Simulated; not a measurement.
# MgF2 (P4_2/mnm): Mg_i (4-fold void), q = 0, part 2 of 2

How does the lattice of MgF2 (P4_2/mnm) respond to Mg_i (4-fold void) at charge 0, and which states lie at the filling edge? The model is a cell of 72 host atoms with 1 Mg put in.

Plane-wave PAW DFT, PBEsol; relaxation and single points of a defect supercell.

So far: Set-up; Relaxation, PBEsol.

**2. Relaxation, PBEsol (continued)**

Level of this step: plane-wave PAW DFT, PBEsol; relaxation of all atoms of a defect supercell; PAW set soft_1.

The steps of the relaxation (22 of 36):

```tsv
step	energy less that of the first step (eV)	largest force component (eV/Å)
1	0.0000	2.9865
3	-2.7020	0.2839
4	-2.7128	0.2414
6	-2.8482	0.1590
8	-2.9022	0.3313
9	-2.9451	0.0705
11	-2.9676	0.0665
13	-3.0615	0.2367
14	-3.0789	0.3813
16	-3.1456	0.0990
18	-3.1692	0.1026
19	-3.1812	0.1438
21	-3.2363	0.1858
23	-3.2618	0.0886
24	-3.2645	0.1504
26	-3.3041	0.1175
28	-3.2952	0.4462
29	-3.3469	0.1399
31	-3.3602	0.1163
33	-3.3640	0.0787
34	-3.3672	0.0413
36	-3.3685	0.0095
```

Relaxation steps 8, 15, 28 were tried and not accepted.

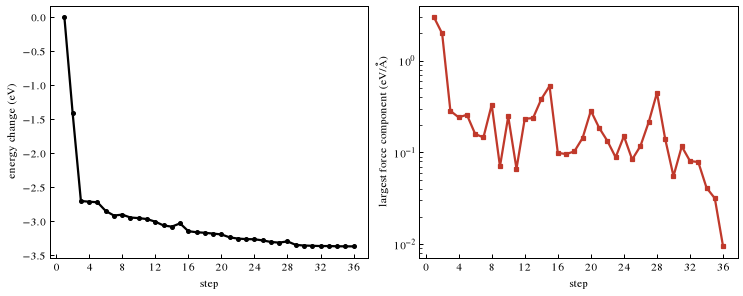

Energy and largest force along the relaxation.

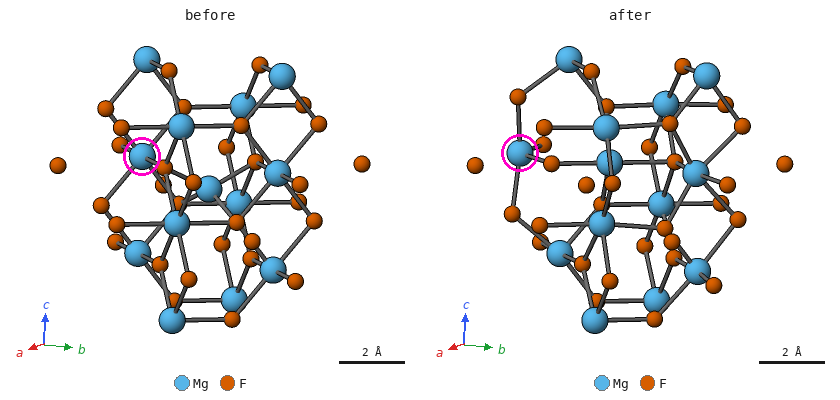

Before and after: the atoms that start within 5 Å of the centre. Mg8, which moves most, is ringed if it is among them. Bonds to atoms that aren't drawn are left out.

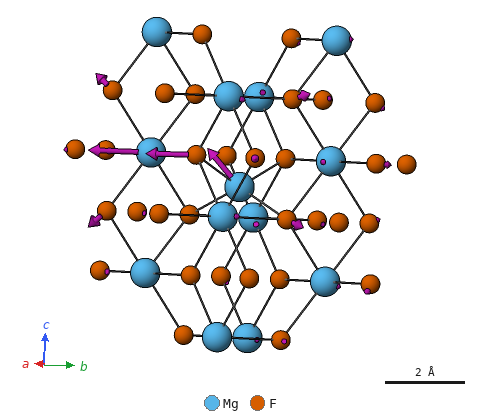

Displacements in the relaxation from the typed sites near the centre, scaled, the mean shift taken out; the longest in the cell stands for 1.36 Å. Bonds to atoms that aren't drawn are left out.

The atoms that moved most (Å, from the sites as typed, ahead of the random displacement, the mean shift of all atoms taken out):

```tsv
atom	dx	dy	dz	length
Mg8	0.308	-1.329	-0.013	1.364
F11	-0.070	-1.185	-0.027	1.188
Mg73	0.085	-0.684	0.757	1.023
F24	-0.124	-0.372	-0.335	0.516
F30	-0.116	-0.358	0.306	0.485
F12	0.173	0.347	0.113	0.403
F6	0.168	0.339	-0.132	0.401
F29	-0.079	0.198	-0.010	0.213
```

The largest force component ends at 0.0095 eV/Å, within the tolerance of 0.02 eV/Å. The energy fell by 3.37 eV, counted from the randomly displaced start.

Neighbours of Mg73 at the end:

```tsv
atom	distance (Å)
F11	1.889
F46	1.993
F40	1.994
F45	2.156
Mg7	2.845
Mg1	2.846
Mg26	2.957
Mg8	2.973
```

**3. Levels and charges at this geometry**

The relaxed structure is kept and the sampling changed to a 2×2×2 shifted mesh. This run also reports how far each state near the gap is spread.

The sampling is now a 2×2×2 shifted mesh.

q0.point/input.yaml reads:

```yaml
crystal:
  checkpoint: "../q0.relax.run"
  host: checkpoint
basis:
  ecutwfc: 420
  xc_grid: 2
hamiltonian:
  xc: pbesol
  pseudopotentials: { kind: paw, paw: { folder: soft_1 }, xc_functional: pbe }
kpoints:
  mp_grid: { grid: [2, 2, 2], shift: [0.5, 0.5, 0.5] }
scf:
  occupations: { method: fermi_dirac, width: 0.01 }
  max_iter: 60
output:
  forces: true
  eigenvalues: true
  charged_corrections:
    epsilon: [2.03, 2.03, 2.06]
    static_epsilon: [5.73, 5.73, 4.84]
    defect_position: [0.0, 0.25, 0.25]
  eigenstates: { localisation: true }
  populations: true
  band_densities: [{ bands: [v1, v1] }, { bands: [c1, c1] }]
  write_density: true
  write_potential: true
  volumetric_format: npy
  elf: true
checkpoint:
  read: "../q0.relax.run"
  write: "../q0.point.run"
  compress: false
  write_wavefunctions: false
  write_every: 100000
```

The run is started by

```console
$ dft run input.yaml --threads 8 --pin off --max-ram 15073MiB --backend cpu --events-out ev --progress --plain --runs-dir out
```

Numbers of over 12 decimals in the logs are rounded to 6 here.

Log:

```text
[...]
crystal.checkpoint: the structure is that of <dir>, a `relax` run, at its step 36: its result, under pbesol at a charge of 0 e; 73 atoms read, 0 with a starting moment; crystal.structure_sha256 for this input is
[...]
Crystal: 73 atoms, lattice volume = 791.292 Å³
Basis set: ecut = 420 eV, 15483 PW (Γ), exchange–correlation on 128×128×128 points (8 copies of the dense FFT grid, shifted against one another)
Bands: 366, of which v1, the nominal top of the filled ones, is band 293 counted from 1 (292 counted from 0)
Symmetry: 1 space group operations
[...]
k-points: 4 of 8 (time reversal used)
[...]
Stability of the state it starts from, as read at its close in the unpolarized treatment: not read negative (Ritz values of 1 − χ₀K, real part plus size of imaginary part, from 1.0 to 1.4, by its mixing steps under no symmetry)
[...]
iter 1 solved again at ethr=7.03e-8 eV; its pass at ethr=3.10e-3 eV (dr2=4.12e-4 eV) is discarded
[...]
SCF iter   4: F=-86337.856405 eV  HF=-86337.856405 eV  |F-HF|=5.69e-9  |Δ(HF+E_count)|=   1.41e-8  Δρ=2.15e-6  dr2=4.22e-8  ethr=1.71e-11  ⟨swp⟩=8.0  Hψ=10211  notcnv=0
SCF 1 converged in 4 iterations: F = -86337.856405 eV  dr2 = 4.22e-8
[...]
SCF converged after 4 iterations
Free energy (F): -86337.856405 eV
[...]
Internal energy: -86337.856405 eV  (E = F + TS)
E sigma→0 (E₀):  -86337.856405 eV
Fermi energy:    9.134849 eV
[...]
--- Forces (eV/Å), atoms counted from 1 ---
  atom   1  Mg     0.00207716     0.00042975    -0.00402274
  atom   2  Mg    -0.00426194     0.00150046    -0.00839823
  [... 2 atoms left out ...]
  atom   5  F     -0.00278941    -0.00125663     0.00189742
  atom   6  F     -0.00141340     0.00473410    -0.00134387
  [... 4 atoms left out ...]
  atom  11  F     -0.00004485     0.00466383     0.00046370
  [... 14 atoms left out ...]
  atom  26  Mg     0.00452336    -0.00384784    -0.00088829
  [... 10 atoms left out ...]
  atom  37  Mg    -0.00109789    -0.00600122    -0.00161841
  [... 2 atoms left out ...]
  atom  40  F      0.00517035     0.00690259    -0.00048467
  [... 4 atoms left out ...]
  atom  45  F     -0.00357193     0.00830707     0.00081071
  atom  46  F      0.00263023     0.00483954    -0.00087933
  [... 26 atoms left out ...]
  atom  73  Mg    -0.00407782    -0.00433626     0.00042692
  max |Σ_I F_I| component: 4.73e-5 eV/Å
--- Band table (eV) ---
[...]
[... further k-points left out ...]
--- Löwdin populations: 73 sites ---
  site symbol       q [e]
     0     Mg      8.5748
     1     Mg      8.3482
  [... 2 atoms left out ...]
     4      F      7.7800
     5      F      7.7797
  [... 4 atoms left out ...]
    10      F      7.7865
  [... 14 atoms left out ...]
    25     Mg      8.4574
  [... 10 atoms left out ...]
    36     Mg      8.3512
  [... 2 atoms left out ...]
    39      F      7.7846
  [... 4 atoms left out ...]
    44      F      7.7716
    45      F      7.7846
  [... 26 atoms left out ...]
    72     Mg      8.9527
  spilling = 0.004805 (of n_electrons = 586.000000)
--- Band densities, each state counted as filled ---
  window                                       electrons  max residual (eV)  cut levels
  bands: [v1, v1]                               2.000000            8.4e-10           0
  bands: [c1, c1]                               2.000000             3.0e-5           0
```

Run time: 48 s. Hardware: 8 threads of Arm Neoverse V1, shared host; peak memory 5.2 GiB; 6.3 min of CPU time.

In the SCF lines HF is the Harris–Foulkes energy and dr2 the Hartree energy of the density residual, in eV; the loop may stop once dr2 is under the threshold and the program's other checks hold. Hψ counts applications of the Hamiltonian.

Under PBEsol at a 2×2×2 shifted mesh the largest force component on this structure is 0.01 eV/Å.

States next to the filling edge at the first k-point, on the run's own zero (eigenstates.tsv). The participation number counts the atoms that a state is spread over, of 73; bands count from 0.

```tsv
spin	band	energy (eV)	occupation	participation	largest share on	share
both	287	2.204	2.00	18.4	F11	0.14
both	288	2.230	2.00	11.3	F11	0.19
both	289	2.294	2.00	22.7	F11	0.08
both	290	2.442	2.00	13.3	F35	0.15
both	291	2.819	2.00	3.0	F11	0.53
both	292	8.161	2.00	8.5	Mg73	0.26
both	293	10.128	0.00	67.2	Mg73	0.03
both	294	10.855	0.00	48.3	F45	0.05
both	295	10.934	0.00	41.0	Mg73	0.06
both	296	11.525	0.00	49.9	F40	0.05
both	297	11.793	0.00	38.4	Mg73	0.09
```

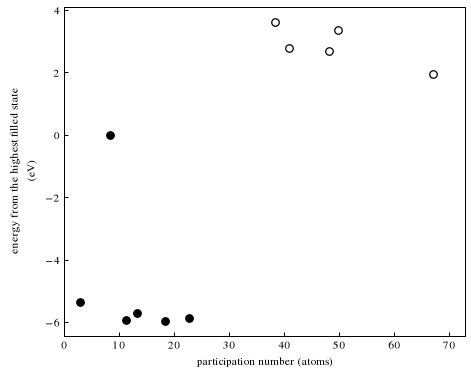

States next to the filling edge at the first k-point: energy against spread. Filled marks are occupied, open marks empty.

Under PBEsol at the first k-point of a 2×2×2 shifted mesh, the highest filled state is spread over 9 of 73 atoms, and the lowest empty one, 1.97 eV above it, is spread over 67 of 73 atoms.

Valence electrons by atom (Löwdin), nearest atoms first, with the excess over far atoms of the same element, which can also hold differences between inequivalent host sites (the log counts sites from 0):

```tsv
atom	distance from the centre (Å)	electrons	excess
Mg73	1.03	8.953	0.606
F45	1.82	7.772	-0.005
F40	1.85	7.785	0.008
F6	2.24	7.780	0.003
Mg26	2.40	8.457	0.111
Mg1	2.47	8.575	0.228
Mg37	2.56	8.351	0.005
F11	2.60	7.787	0.010
```

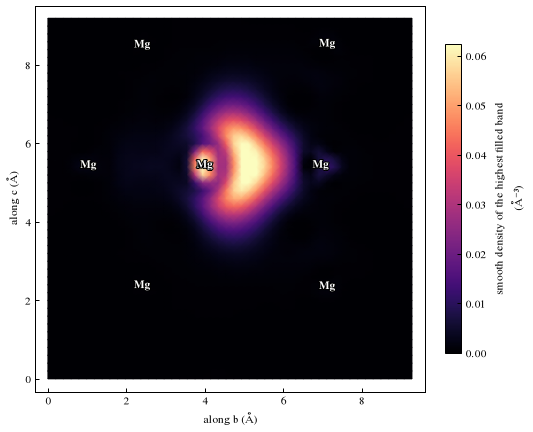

Smooth density of the highest filled band in the bc plane at fractional x = 0.000, through the centre, with atoms of Mg within 0.45 Å of it.

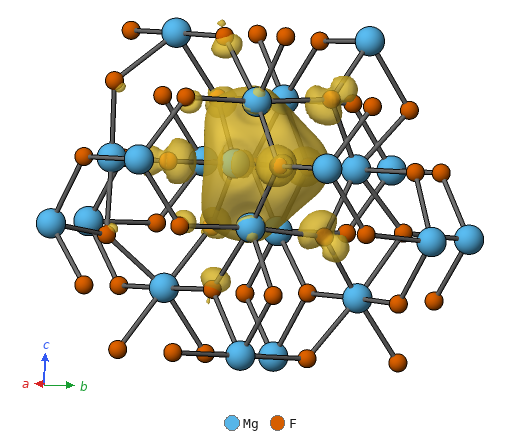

Surface of smooth density of the highest filled band = 0.02 Å⁻³, which holds about 70 % of the integral of its size. Atoms within 5.5 Å of the centre are drawn.

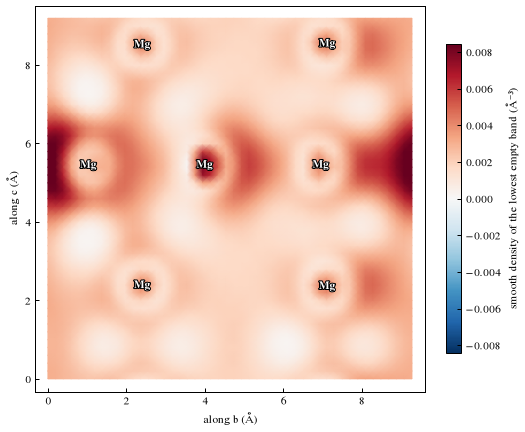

Smooth density of the lowest empty band in the bc plane at fractional x = 0.000, through the centre, with atoms of Mg within 0.45 Å of it.

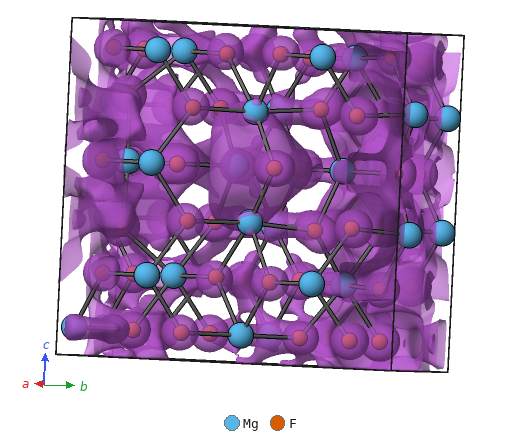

Surfaces of smooth density of the lowest empty band = ±0.0032 Å⁻³, which hold about 50 % of the integral of its size. The two colours are the two signs.

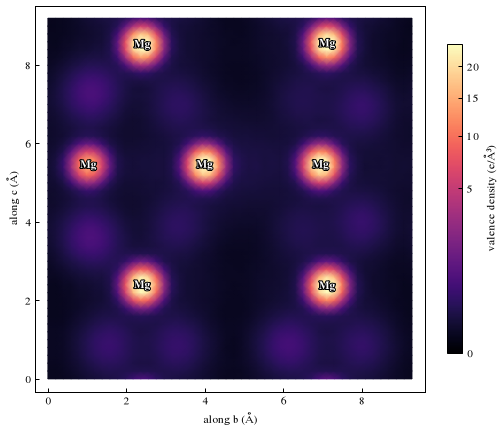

Valence density in the bc plane at fractional x = 0.000, through the centre, with atoms of Mg within 0.45 Å of it. It is the smooth field of the valence electrons, not physical close to the nuclei. The colour scale is stretched toward low values.

From the caveats of place-levels on the PBEsol run of this state at a 2×2×2 shifted mesh, each cut to its opening words:

- charge 0: its displacements don't fall off away from the defect: farther atoms stand 0.065 Å off the host's places

**4. Results**

| Quantity | Value |
| --- | --- |
| charge | 0 |
| total moment | none, the run has no spin polarisation |
| energy gained in the first finished relaxation of this state as set up | 3.37 eV, from the start as set up |
| largest displacement from the places given at the start | 1.36 Å |
| neighbours of Mg73 | F 1.89, F 1.99, F 1.99, F 2.16, Mg 2.85, Mg 2.85 Å |
| highest filled state at the first k-point | spread over 9 of 73 atoms |
| lowest empty state at the first k-point | 1.97 eV above it, spread over 67 of 73 atoms |

**Reading.** At charge 0 the cell relaxes by 3.37 eV from its start (a figure that depends in part on that start) in its first finished relaxation; after the last one (PBEsol) atoms stand up to 1.36 Å from the places given at the start; at the first k-point the highest filled state is spread over 9 of 73 atoms and the lowest empty one lies 1.97 eV above it. place-levels (PBEsol) holds charge 0 at 0 μB, and puts (+1/0) at 6.33 eV and (0/−1) at 6.94 eV (with band filling) above the valence top, with a gap of 6.89 eV. The energy fell by 3.368 eV from the randomly displaced start; against the sites as typed, Mg8 ends farthest off, by 1.36 Å, once the mean shift is taken out. Mg73 ends 1.03 Å from where it was put, so the defect's name tells the start alone. Keep in mind: PBEsol makes the gap too small and tends to spread out bound carriers.

[Logs are printed without paths, hosts, clocks, repeated set-up lines and the standing remarks that a program may print on its own settings, such as how far it seeks lower states.]

[Hosts, paths, dates, database ids (printed as entryN), source tags and the programs' standing remarks are cut or masked in the printed files.]

[A defect's name tells the site on which it was built; relaxed atoms can leave that site.]

[For some hosts the program warned that the k-mesh of the response run may be too coarse for force constants and the static dielectric constant; such warnings are not shown here.]
